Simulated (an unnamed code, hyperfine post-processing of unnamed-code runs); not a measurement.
# Ba2Fe2S2OF2: isotropic lines and sites in a paramagnetic 137Ba spectrum

Calculated values: DFT, PBEsol+U, plane-wave PAW, default files (PAW set soft_2), collinear spin, scalar-relativistic (unnamed code), contact and point-dipole shifts scaled to 298 K with Θ = 0 K (a pure Curie law); spin-only moments, above the ordering temperature.

```
Ba Fe S F O
1.0
    -2.06189    2.06189    9.54425
     2.06189   -2.06189    9.54425
     2.06189    2.06189   -9.54425
Ba Fe S F O
2 2 2 2 1
Direct
  0.33339 0.33339 0.00000
  0.66661 0.66661 0.00000
  0.50000 0.00000 0.50000
  0.00000 0.50000 0.50000
  0.91297 0.91297 0.00000
  0.08703 0.08703 0.00000
  0.75000 0.25000 0.50000
  0.25000 0.75000 0.50000
  0.50000 0.50000 0.00000
```

137Ba MAS at 7.05 T (33.6 MHz), 20 kHz, 298 K; contact and dipolar shift alone, no orbital or quadrupolar part; lines under 1.5 % of the strongest are left out. NMR lines, with heights relative to the strongest:

```tsv
position (ppm)	intensity
18263.0	1.8
18858.6	14
19454.1	95
20049.7	100
20645.2	38
21240.8	32
21836.3	6.5
22431.9	1.6
```

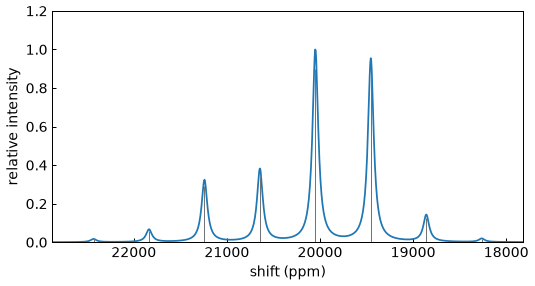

The NMR spectrum, broadened with Lorentzians of width 74 ppm; bars mark the lines.

**Question.** Which lines are isotropic ones rather than spinning sidebands, and which Ba atoms give them?

Sidebands are spaced by 596 ppm (the spinning rate over the resonance of 33.6 MHz). An isotropic line need not be the tallest: it is the area-weighted centre of its own family of sidebands, and the one that stays put when the rate is changed. Isotropic shifts: 20050 ppm for atom 1 and the 1 atom equivalent to it (12 Fe through links of 79° (8), 90° (4) and 141° (8)), reduced anisotropy 1623 ppm.

Cost of the run (unnamed code, SCF and fields at the nuclei, PBEsol+U, spin-polarised, Ba2Fe2S2OF2, 9 atoms, k-mesh 7×7×7, cutoff 420 eV): 62 s of wall time on 4 threads of Arm Neoverse N1, shared host.

[Logs are printed without paths, hosts, clocks, repeated set-up lines and the standing remarks that a program may print on its own settings, such as how far it seeks lower states.]

[Hosts, paths, dates, database ids (printed as entryN), source tags and the programs' standing remarks are cut or masked in the printed files.]
